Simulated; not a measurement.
**C₂H₅IOSi: a short trajectory**

Aim: follow C₂H₅IOSi for 50 steps at constant energy (300 K) and see how far bonds stretch and how energy moves between motion and potential.

Computed with an electronic-structure code, Gaussian basis. Level: PBE/def2-SVP with D3(BJ) dispersion.

1 further run of the same task is left out (for a known fault of the program).

## Step 1: The geometry

The structure was relaxed beforehand with PBE0-D4 in a triple-zeta def2 set. I takes the def2 core potential; no spin-orbit term is included.

SMILES `C=C[SiH](O)I`, 10 atoms, charge 0, spin multiplicity 1.

Atoms are counted from 1 here; the program's logs count them from 0.

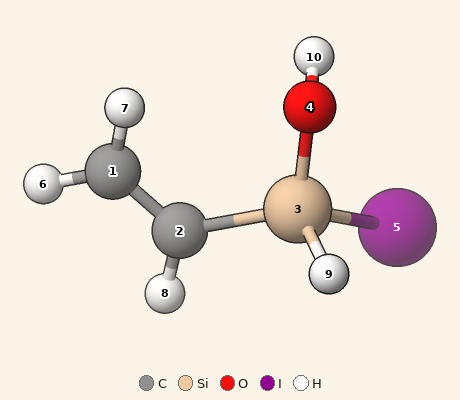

The structure; carbon grey, silicon light orange, oxygen red, iodine purple, hydrogen white; atoms are numbered from 1 in the order of the file.

## Step 2: The run

in.yaml reads:

```yaml
crystal:
  periodic: [false, false, false]
  atoms:
    - {symbol: C, position_ang: [0.536632, 1.225976, -1.040587]}
    - {symbol: C, position_ang: [0.062716, 0.975645, 0.177113]}
    - {symbol: Si, position_ang: [-0.079682, -0.744102, 0.836862]}
    - {symbol: O, position_ang: [0.290729, -1.871403, -0.290828]}
    - {symbol: I, position_ang: [-2.394367, -1.037670, 1.608056]}
    - {symbol: H, position_ang: [0.621497, 2.236137, -1.430766]}
    - {symbol: H, position_ang: [0.864800, 0.426425, -1.698484]}
    - {symbol: H, position_ang: [-0.253180, 1.807171, 0.804141]}
    - {symbol: H, position_ang: [0.803211, -0.996964, 1.994078]}
    - {symbol: H, position_ang: [-0.369258, -2.072315, -0.956686]}
basis:
  gaussian: {orbitals: def2-SVP}
hamiltonian: {xc: {name: PBE}, dispersion: d3bj}
md: {timestep: 0.5 fs, n_steps: 50, ensemble: nve, temperature: 300, initial_velocities: maxwell_boltzmann, seed: 707}
```

Run with:

```bash
$ dft run in.yaml --threads 4 --pin off --events-out ev --progress --plain --max-ram 10444MiB
```

What it wrote:

```text
Functional definition: PBE
  name "PBE"
  cite "Perdew, Burke & Ernzerhof, Phys. Rev. Lett. 77, 3865 (1996) doi:10.1103/PhysRevLett.77.3865"
  parent pbe
  parameter kappa = 0.804
  parameter beta = 0.06672455060314922
  exchange = pbe_x(kappa = kappa, mu = beta*pi^2/3)
  correlation = pbe_c(beta = beta)
1261 factors; their error is unknown
mean field evaluation 1: about -20155.8371 eV, gradient 7.1e1 eV
mean field evaluation 2: about -20115.1980 eV, gradient 1.5e2 eV
mean field evaluation 4: about -20166.9248 eV, gradient 1.5e1 eV
mean field evaluation 8: about -20167.4170 eV, gradient 7.2e-2 eV
mean field evaluation 16: about -20167.3555 eV, gradient 9.9e-5 eV
mean field -20167.35546131 eV, -741.1366432786 hartree, gradient 2.2e-5 eV, S^2 0.000000; 0 other end points of the search recorded, 0 dependent functions left out
the calculation of the forces begins
reference -20167.35549545 eV, -741.1366445333 hartree; 32, 32 occupied and 79, 79 virtual orbitals, 1261 factors
md step     0: t =     0.00 fs  T =   300.0 K  F+E_penalty+E_count = -20167.62237977 eV  E_kin = 0.310224 eV  conserved = -20167.31215578 eV  (29 SCF iters)
these checks for a lower state are left out or cut short: starts, cluster_reference, orbital_swaps, neighbouring_geometries, increment
1261 factors; their error is unknown
mean field -20167.35131240 eV, -741.1364908089 hartree, gradient 1.1e-5 eV, S^2 0.000000; 0 other end points of the search recorded, 0 dependent functions left out
the calculation of the forces begins
reference -20167.35134652 eV, -741.1364920630 hartree; 32, 32 occupied and 79, 79 virtual orbitals, 1261 factors
md step     1: t =     0.50 fs  T =   295.9 K  F+E_penalty+E_count = -20167.61807070 eV  E_kin = 0.306006 eV  conserved = -20167.31206428 eV  (32 SCF iters)
these checks for a lower state are left out or cut short: starts, cluster_reference, orbital_swaps, neighbouring_geometries, increment
1261 factors; their error is unknown
mean field evaluation 32: about -20167.3447 eV, gradient 1.0e-5 eV
mean field -20167.34471012 eV, -741.1362481797 hartree, gradient 1.0e-5 eV, S^2 0.000000; 0 other end points of the search recorded, 0 dependent functions left out
the calculation of the forces begins
reference -20167.34474425 eV, -741.1362494339 hartree; 32, 32 occupied and 79, 79 virtual orbitals, 1261 factors
md step     2: t =     1.00 fs  T =   289.4 K  F+E_penalty+E_count = -20167.61126594 eV  E_kin = 0.299294 eV  conserved = -20167.31197154 eV  (31 SCF iters)
[... from here on, the SCF cycles and remarks between the steps are left out ...]
md step     3: t =     1.50 fs  T =   281.8 K  F+E_penalty+E_count = -20167.60330890 eV  E_kin = 0.291391 eV  conserved = -20167.31191770 eV  (31 SCF iters)
md step     4: t =     2.00 fs  T =   273.8 K  F+E_penalty+E_count = -20167.59499902 eV  E_kin = 0.283093 eV  conserved = -20167.31190593 eV  (30 SCF iters)
md step     5: t =     2.50 fs  T =   265.6 K  F+E_penalty+E_count = -20167.58653502 eV  E_kin = 0.274625 eV  conserved = -20167.31191035 eV  (31 SCF iters)
md step     6: t =     3.00 fs  T =   257.2 K  F+E_penalty+E_count = -20167.57788874 eV  E_kin = 0.265987 eV  conserved = -20167.31190209 eV  (31 SCF iters)
md step     7: t =     3.50 fs  T =   248.9 K  F+E_penalty+E_count = -20167.56922276 eV  E_kin = 0.257350 eV  conserved = -20167.31187262 eV  (31 SCF iters)
md step     8: t =     4.00 fs  T =   241.0 K  F+E_penalty+E_count = -20167.56101485 eV  E_kin = 0.249178 eV  conserved = -20167.31183674 eV  (31 SCF iters)
md step     9: t =     4.50 fs  T =   234.0 K  F+E_penalty+E_count = -20167.55382717 eV  E_kin = 0.242006 eV  conserved = -20167.31182146 eV  (31 SCF iters)
md step    10: t =     5.00 fs  T =   228.3 K  F+E_penalty+E_count = -20167.54789014 eV  E_kin = 0.236041 eV  conserved = -20167.31184938 eV  (31 SCF iters)
md step    11: t =     5.50 fs  T =   223.2 K  F+E_penalty+E_count = -20167.54276161 eV  E_kin = 0.230838 eV  conserved = -20167.31192400 eV  (31 SCF iters)
md step    12: t =     6.00 fs  T =   217.8 K  F+E_penalty+E_count = -20167.53728359 eV  E_kin = 0.225260 eV  conserved = -20167.31202368 eV  (31 SCF iters)
md step    13: t =     6.50 fs  T =   210.7 K  F+E_penalty+E_count = -20167.52993510 eV  E_kin = 0.217830 eV  conserved = -20167.31210478 eV  (31 SCF iters)
md step    14: t =     7.00 fs  T =   200.6 K  F+E_penalty+E_count = -20167.51951900 eV  E_kin = 0.207401 eV  conserved = -20167.31211753 eV  (31 SCF iters)
md step    15: t =     7.50 fs  T =   187.5 K  F+E_penalty+E_count = -20167.50592797 eV  E_kin = 0.193898 eV  conserved = -20167.31203005 eV  (31 SCF iters)
md step    16: t =     8.00 fs  T =   172.8 K  F+E_penalty+E_count = -20167.49059636 eV  E_kin = 0.178739 eV  conserved = -20167.31185733 eV  (31 SCF iters)
md step    17: t =     8.50 fs  T =   159.2 K  F+E_penalty+E_count = -20167.47625075 eV  E_kin = 0.164586 eV  conserved = -20167.31166464 eV  (31 SCF iters)
md step    18: t =     9.00 fs  T =   149.3 K  F+E_penalty+E_count = -20167.46589899 eV  E_kin = 0.154359 eV  conserved = -20167.31153991 eV  (29 SCF iters)
md step    19: t =     9.50 fs  T =   145.0 K  F+E_penalty+E_count = -20167.46149267 eV  E_kin = 0.149950 eV  conserved = -20167.31154228 eV  (31 SCF iters)
md step    20: t =    10.00 fs  T =   146.4 K  F+E_penalty+E_count = -20167.46304179 eV  E_kin = 0.151381 eV  conserved = -20167.31166058 eV  (31 SCF iters)
md step    21: t =    10.50 fs  T =   151.8 K  F+E_penalty+E_count = -20167.46876863 eV  E_kin = 0.156946 eV  conserved = -20167.31182255 eV  (31 SCF iters)
md step    22: t =    11.00 fs  T =   158.8 K  F+E_penalty+E_count = -20167.47617957 eV  E_kin = 0.164234 eV  conserved = -20167.31194575 eV  (31 SCF iters)
md step    23: t =    11.50 fs  T =   165.7 K  F+E_penalty+E_count = -20167.48330975 eV  E_kin = 0.171320 eV  conserved = -20167.31198979 eV  (31 SCF iters)
md step    24: t =    12.00 fs  T =   171.6 K  F+E_penalty+E_count = -20167.48937003 eV  E_kin = 0.177401 eV  conserved = -20167.31196887 eV  (31 SCF iters)
md step    25: t =    12.50 fs  T =   176.6 K  F+E_penalty+E_count = -20167.49457615 eV  E_kin = 0.182649 eV  conserved = -20167.31192733 eV  (31 SCF iters)
md step    26: t =    13.00 fs  T =   181.4 K  F+E_penalty+E_count = -20167.49950972 eV  E_kin = 0.187606 eV  conserved = -20167.31190355 eV  (31 SCF iters)
md step    27: t =    13.50 fs  T =   186.3 K  F+E_penalty+E_count = -20167.50453452 eV  E_kin = 0.192624 eV  conserved = -20167.31191026 eV  (31 SCF iters)
md step    28: t =    14.00 fs  T =   191.1 K  F+E_penalty+E_count = -20167.50956361 eV  E_kin = 0.197622 eV  conserved = -20167.31194129 eV  (31 SCF iters)
md step    29: t =    14.50 fs  T =   195.5 K  F+E_penalty+E_count = -20167.51413497 eV  E_kin = 0.202153 eV  conserved = -20167.31198179 eV  (31 SCF iters)
md step    30: t =    15.00 fs  T =   198.8 K  F+E_penalty+E_count = -20167.51762552 eV  E_kin = 0.205607 eV  conserved = -20167.31201813 eV  (31 SCF iters)
md step    31: t =    15.50 fs  T =   200.6 K  F+E_penalty+E_count = -20167.51946526 eV  E_kin = 0.207426 eV  conserved = -20167.31203976 eV  (31 SCF iters)
md step    32: t =    16.00 fs  T =   200.5 K  F+E_penalty+E_count = -20167.51931987 eV  E_kin = 0.207282 eV  conserved = -20167.31203759 eV  (31 SCF iters)
md step    33: t =    16.50 fs  T =   198.5 K  F+E_penalty+E_count = -20167.51724772 eV  E_kin = 0.205242 eV  conserved = -20167.31200560 eV  (32 SCF iters)
md step    34: t =    17.00 fs  T =   195.2 K  F+E_penalty+E_count = -20167.51379354 eV  E_kin = 0.201847 eV  conserved = -20167.31194690 eV  (31 SCF iters)
md step    35: t =    17.50 fs  T =   191.5 K  F+E_penalty+E_count = -20167.50993209 eV  E_kin = 0.198055 eV  conserved = -20167.31187710 eV  (31 SCF iters)
md step    36: t =    18.00 fs  T =   188.6 K  F+E_penalty+E_count = -20167.50681408 eV  E_kin = 0.194993 eV  conserved = -20167.31182079 eV  (31 SCF iters)
md step    37: t =    18.50 fs  T =   187.2 K  F+E_penalty+E_count = -20167.50537936 eV  E_kin = 0.193580 eV  conserved = -20167.31179945 eV  (30 SCF iters)
md step    38: t =    19.00 fs  T =   187.8 K  F+E_penalty+E_count = -20167.50600461 eV  E_kin = 0.194180 eV  conserved = -20167.31182482 eV  (32 SCF iters)
md step    39: t =    19.50 fs  T =   189.9 K  F+E_penalty+E_count = -20167.50831657 eV  E_kin = 0.196422 eV  conserved = -20167.31189499 eV  (32 SCF iters)
md step    40: t =    20.00 fs  T =   192.7 K  F+E_penalty+E_count = -20167.51122560 eV  E_kin = 0.199232 eV  conserved = -20167.31199401 eV  (31 SCF iters)
md step    41: t =    20.50 fs  T =   194.5 K  F+E_penalty+E_count = -20167.51319120 eV  E_kin = 0.201101 eV  conserved = -20167.31209034 eV  (32 SCF iters)
md step    42: t =    21.00 fs  T =   194.0 K  F+E_penalty+E_count = -20167.51272184 eV  E_kin = 0.200579 eV  conserved = -20167.31214298 eV  (31 SCF iters)
md step    43: t =    21.50 fs  T =   190.4 K  F+E_penalty+E_count = -20167.50899555 eV  E_kin = 0.196873 eV  conserved = -20167.31212226 eV  (32 SCF iters)
md step    44: t =    22.00 fs  T =   184.0 K  F+E_penalty+E_count = -20167.50229874 eV  E_kin = 0.190267 eV  conserved = -20167.31203219 eV  (31 SCF iters)
md step    45: t =    22.50 fs  T =   176.1 K  F+E_penalty+E_count = -20167.49396309 eV  E_kin = 0.182051 eV  conserved = -20167.31191195 eV  (31 SCF iters)
md step    46: t =    23.00 fs  T =   168.2 K  F+E_penalty+E_count = -20167.48576399 eV  E_kin = 0.173947 eV  conserved = -20167.31181705 eV  (31 SCF iters)
md step    47: t =    23.50 fs  T =   161.8 K  F+E_penalty+E_count = -20167.47910307 eV  E_kin = 0.167321 eV  conserved = -20167.31178227 eV  (31 SCF iters)
md step    48: t =    24.00 fs  T =   157.3 K  F+E_penalty+E_count = -20167.47448334 eV  E_kin = 0.162678 eV  conserved = -20167.31180511 eV  (31 SCF iters)
md step    49: t =    24.50 fs  T =   154.4 K  F+E_penalty+E_count = -20167.47155901 eV  E_kin = 0.159711 eV  conserved = -20167.31184810 eV  (31 SCF iters)
these checks for a lower state are left out or cut short: starts, cluster_reference, orbital_swaps, neighbouring_geometries, increment
1261 factors; their error is unknown
mean field -20167.21149371 eV, -741.1313525671 hartree, gradient 1.2e-5 eV, S^2 0.000000; 0 other end points of the search recorded, 0 dependent functions left out
the calculation of the forces begins
reference -20167.21152860 eV, -741.1313538490 hartree; 32, 32 occupied and 79, 79 virtual orbitals, 1261 factors
1261 factors; their error is unknown
mean field evaluation 416: about -20167.2454 eV, gradient 3.0e0 eV
mean field -20167.21149371 eV, -741.1313525671 hartree, gradient 1.5e-5 eV, S^2 0.000000; 1 other end points of the search recorded, 0 dependent functions left out
the calculation of the forces begins
reference -20167.21152860 eV, -741.1313538490 hartree; 32, 32 occupied and 79, 79 virtual orbitals, 1261 factors
md step    50: t =    25.00 fs  T =   152.6 K  F+E_penalty+E_count = -20167.46968332 eV  E_kin = 0.157816 eV  conserved = -20167.31186772 eV  (29 SCF iters)
Total energy: -20167.46971820 eV, -741.1408421419 hartree
Atom 0 at     0.519467     1.364137    -1.074067 Å, force    -0.578565    -0.068223    -0.409855 eV/Å
Atom 1 at     0.153962     1.023068     0.173163 Å, force    -1.075585     0.552170     0.787104 eV/Å
Atom 2 at    -0.037103    -0.748882     0.836428 Å, force     0.932086    -0.436054     0.264093 eV/Å
Atom 3 at     0.305706    -2.005535    -0.278603 Å, force    -0.400752     0.884900     0.453005 eV/Å
Atom 4 at    -2.409164    -1.038753     1.609541 Å, force     0.282071     0.121596    -0.102457 eV/Å
Atom 5 at     0.356905     2.389091    -1.464720 Å, force     0.343822    -0.092914     0.143631 eV/Å
Atom 6 at     0.776888     0.598311    -1.813776 Å, force     0.373616    -0.162300    -0.180223 eV/Å
Atom 7 at    -0.299993     1.877527     0.785074 Å, force     0.595489    -0.961099    -0.219723 eV/Å
Atom 8 at     0.906200    -1.040003     2.035286 Å, force    -0.589169     0.244794    -0.605470 eV/Å
Atom 9 at    -0.516851    -2.237377    -0.752446 Å, force     0.116985    -0.082870    -0.130103 eV/Å
Dipole moment:    -0.035461     0.221896    -0.288398 e Å
```

Run time: 50 s. Hardware: 4 threads of Arm Neoverse V2, shared host.

## Step 3: The trajectory

Every 4 steps, with energies from the start:

```csv
time (fs),T (K),potential (meV),conserved (meV),Si3–H9 (Å)
0.0,300,0.0,0.00,1.477
2.0,274,27.4,0.25,1.452
4.0,241,61.4,0.32,1.459
6.0,218,85.1,0.13,1.494
8.0,173,131.8,0.30,1.531
10.0,146,159.3,0.50,1.546
12.0,172,133.0,0.19,1.531
14.0,191,112.8,0.22,1.494
16.0,200,103.1,0.12,1.458
18.0,189,115.6,0.34,1.448
20.0,193,111.2,0.16,1.473
22.0,184,120.1,0.12,1.515
24.0,157,147.9,0.35,1.547
```

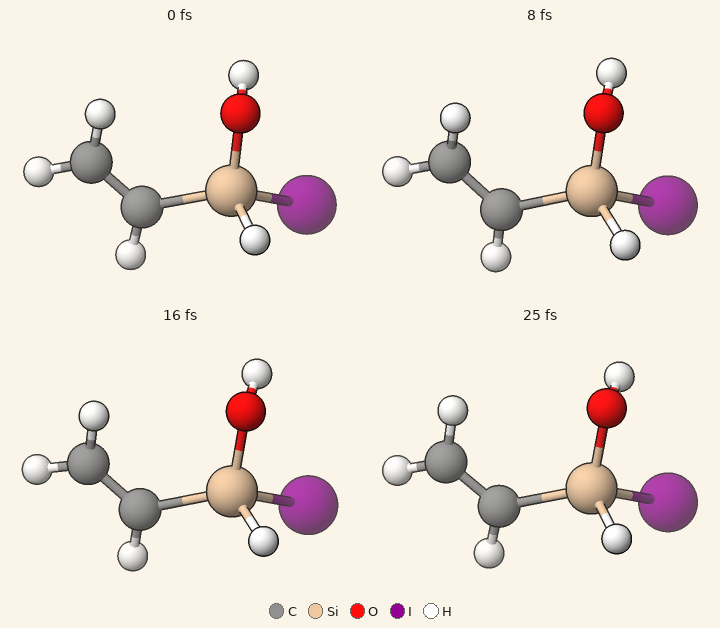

Four frames; sticks are those of the first frame.

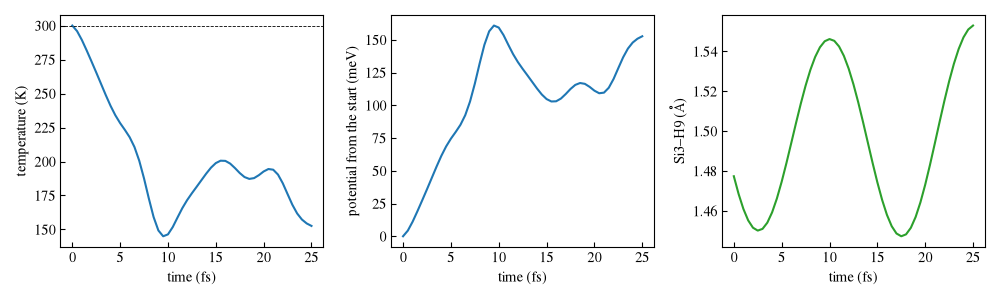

Temperature (the set value dashed), potential energy and the bond that swings most.

Positions (Å) and forces (eV/Å) at 25.0 fs:

```xyz
10

C     0.519    1.364   -1.074   -0.579   -0.068   -0.410
C     0.154    1.023    0.173   -1.076    0.552    0.787
Si   -0.037   -0.749    0.836    0.932   -0.436    0.264
O     0.306   -2.006   -0.279   -0.401    0.885    0.453
I    -2.409   -1.039    1.610    0.282    0.122   -0.102
H     0.357    2.389   -1.465    0.344   -0.093    0.144
H     0.777    0.598   -1.814    0.374   -0.162   -0.180
H    -0.300    1.878    0.785    0.595   -0.961   -0.220
H     0.906   -1.040    2.035   -0.589    0.245   -0.605
H    -0.517   -2.237   -0.752    0.117   -0.083   -0.130
```

## Step 4: Summary of results

```
                              quantity                          value
                                length             50 steps of 0.5 fs
     temperature, first and last frame                     300, 153 K
              temperature, second half  mean 184 K, from 153 to 201 K
                swing of the potential                        161 meV
largest change of the conserved energy                       0.62 meV
                       range of Si3–H9               1.447 to 1.553 Å
```

From 300 K at the start the temperature swings between 145 and 300 K: with 10 atoms it has no steady value yet; starting near a minimum, about half of the kinetic energy flows into the potential. The conserved energy moves by 0.62 meV, 0.4 % of the potential's swing, so the step is short enough for this stretch. Si3–H9 swings most, by 0.11 Å; no bond breaks. A run of 25 fs gives no averages.
